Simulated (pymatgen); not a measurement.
# Which form of Ag₇NO₁₁?

Ag₇NO₁₁ is shown here in two structures: trigonal R3m with a = 7.238 Å and c = 16.971 Å, and orthorhombic Fmm2 with a = 9.611 Å, b = 9.976 Å and c = 10.063 Å; both cells were computed by DFT. Both patterns are computed, not measured: kinematic X-ray intensities for Cu Kα₁ radiation (1.5406 Å) from 0° to 40°, with the atoms at rest and neutral spherical atoms. Lines under 0.5 % of the strongest are left out.

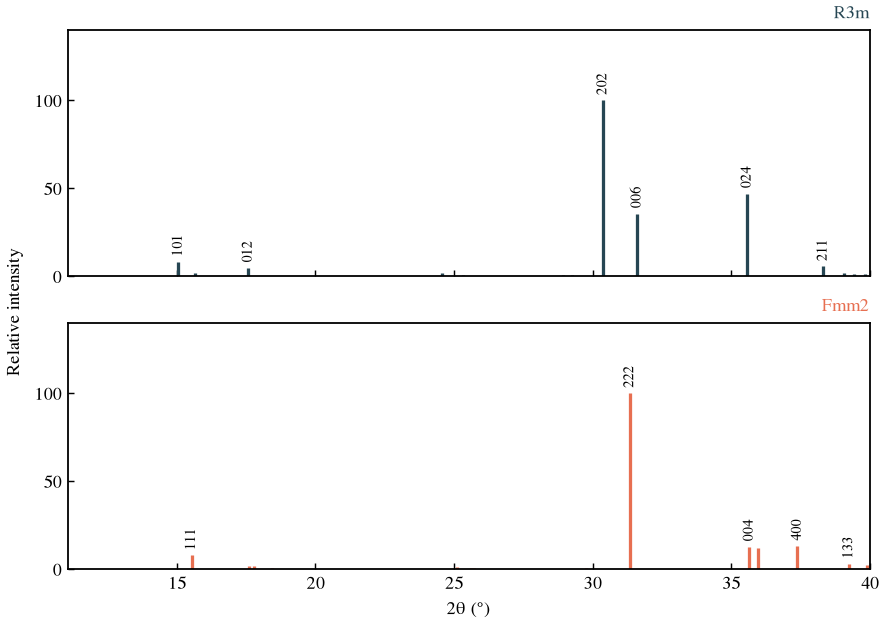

A line at 30.38° (100 %) points to R3m: Fmm2 has none within 0.6° of it. The R3m form takes 13.5 Å³ an atom, the Fmm2 form 12.7 Å³. The simulation doesn't tell which of the two is stable.

Run times and hardware (pymatgen, X-ray powder pattern, Ag7NO11): 2 runs, 1.3 to 1.4 s each, on 1 thread of Arm Neoverse V2, shared host.
